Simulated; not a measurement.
# How the atoms sit in NbPO₅

NbPO₅, tetragonal, space group P4/nmm (No. 129), with a = 6.404 Å and c = 3.986 Å. This is the relaxed structure, by LDA.

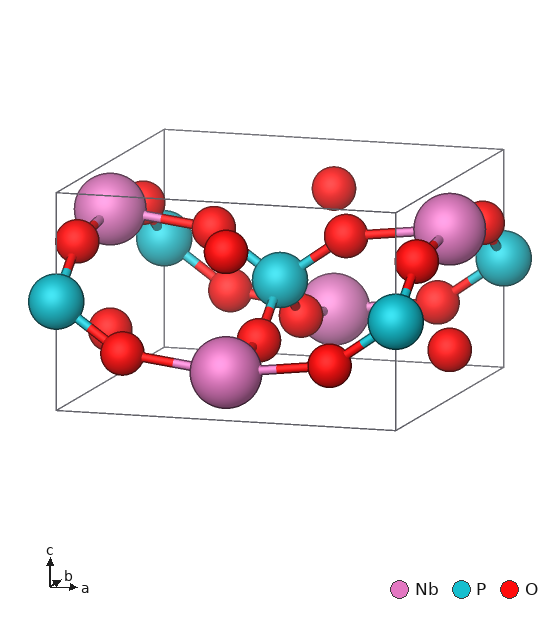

An atom on a face belongs half to this cell, one on an edge a quarter and one at a corner an eighth, since the neighbouring cells share it. That gives:

| element | place | drawn | share of each | atoms |
| --- | --- | --- | --- | --- |
| Nb | on a face | 4 | 1/2 | 2 |
| P | on an edge | 4 | 1/4 | 1 |
| P | inside | 1 | 1 | 1 |
| O | on a face | 12 | 1/2 | 6 |
| O | inside | 4 | 1 | 4 |

So the cell holds 2 Nb, 2 P and 10 O, which is two formula units of NbPO₅.

Its volume is 163.47 Å³ and the atoms in it weigh 407.75 u, so the density is 407.75 × 1.6605 / 163.47 = 4.14 g/cm³.

The run says nothing on whether this crystal structure is the stable one.

Measured cost: 59 s on 4 threads of Intel Xeon Platinum 8259CL at 2.50GHz (Skylake/Cascade Lake), shared host (cell relaxation, LDA, NbPO5, 14 atoms, k-mesh 5×5×7, cutoff 420 eV).
